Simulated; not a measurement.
Single-point calculation, with input and output: C3H3O (charge −1)

The run: single-point calculation of C3H3O, charge −1. Method and program: RKS PBE0-D4/def2-TZVPPD.

The geometry is a minimum found at another level. The geometry comes from this level: PBE0-D4/def2-TZVPD.

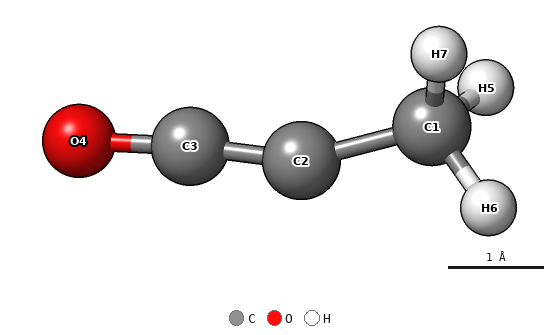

*The structure as given in the input (ball-and-stick view, seen at an oblique angle; atoms are numbered from 1 in the order of the input).*

Bond lengths as drawn: C–C 1.24 to 1.46 Å, C–H 1.10 to 1.11 Å and C–O 1.23 Å.

### Input
```yaml
crystal:
  periodic: [false, false, false]
  atoms:
    - {symbol: C, position_ang: [-0.138620, 0.928618, -0.154745]}
    - {symbol: C, position_ang: [-0.190477, -0.490787, 0.173619]}
    - {symbol: C, position_ang: [0.200413, -1.662249, 0.293635]}
    - {symbol: O, position_ang: [0.502870, -2.840616, 0.445928]}
    - {symbol: H, position_ang: [0.642892, 1.479593, 0.399843]}
    - {symbol: H, position_ang: [-1.078896, 1.460371, 0.065650]}
    - {symbol: H, position_ang: [0.061829, 1.125079, -1.223929]}
basis:
  gaussian: {orbitals: "def2-TZVPPD.json"}
total_charge: -1
hamiltonian: {xc: pbe0, dispersion: d4}
output: {orbitals: {seedname: orbitals}}
```

Machine: 2 threads of Arm Neoverse V1, 23 GiB of memory available, shared host.

Command:
```bash
dft run in.yaml --threads 2 --pin off --events-out ev --progress --plain --max-ram 4352MiB
```

### Output
```
Functional definition: PBE0
  name "PBE0"
  cite "Adamo & Barone, J. Chem. Phys. 110, 6158 (1999) doi:10.1063/1.478522"
  cite "Perdew, Burke & Ernzerhof, Phys. Rev. Lett. 77, 3865 (1996) doi:10.1103/PhysRevLett.77.3865"
  parent pbe
  parameter a = 0.25
  parameter kappa = 0.804
  parameter beta = 0.06672455060314922
  exchange = (1 - a)*pbe_x(kappa = kappa, mu = beta*pi^2/3) + a*exact_x
  correlation = pbe_c(beta = beta)
883 factors; their error is unknown
mean field evaluation 1: about -5198.6557 eV, gradient 3.8e1 eV
mean field evaluation 2: about -5195.6472 eV, gradient 5.0e1 eV
mean field evaluation 4: about -5201.9446 eV, gradient 3.5e0 eV
mean field evaluation 8: about -5201.9735 eV, gradient 4.6e-1 eV
mean field evaluation 16: about -5201.9737 eV, gradient 2.5e-5 eV
mean field -5201.97373506 eV, -191.1690087391 hartree, gradient 2.5e-5 eV, S^2 0.000000; 0 other end points of the search recorded, 0 dependent functions left out
reference -5201.97377289 eV, -191.1690101291 hartree; 15, 15 occupied and 187, 187 virtual orbitals, 883 factors
Total energy: -5202.06802956 eV, -191.1724739978 hartree
```

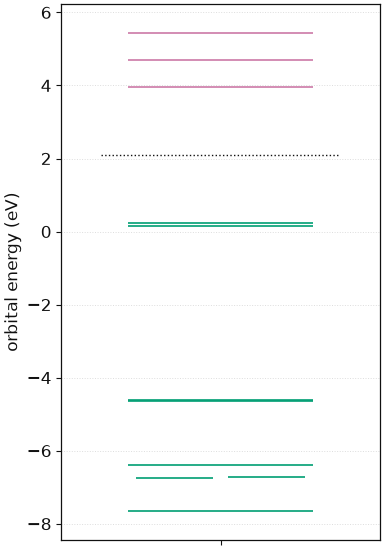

*Orbital energies near the frontier; the dotted line parts filled from empty levels, and levels within 0.02 eV of each other stand side by side.*

Highest filled 0.24 eV, lowest empty 3.97 eV, 3.73 eV apart.

### Results in brief

- outcome: converged
- total energy: −5202.0680 eV
- mean-field energy: −5201.9738 eV
- dispersion energy: −0.0943 eV
- SCF solution under orbital rotations: stable
- HOMO: 0.24 eV
- LUMO: 3.97 eV
- wall time: 2.8 s (CPU time 5.2 s)
- peak memory: 0.33 GiB

### Notes

The highest filled orbital lies above zero: either the extra electron isn't bound at this level, or the self-interaction error of the functional lifts the level.
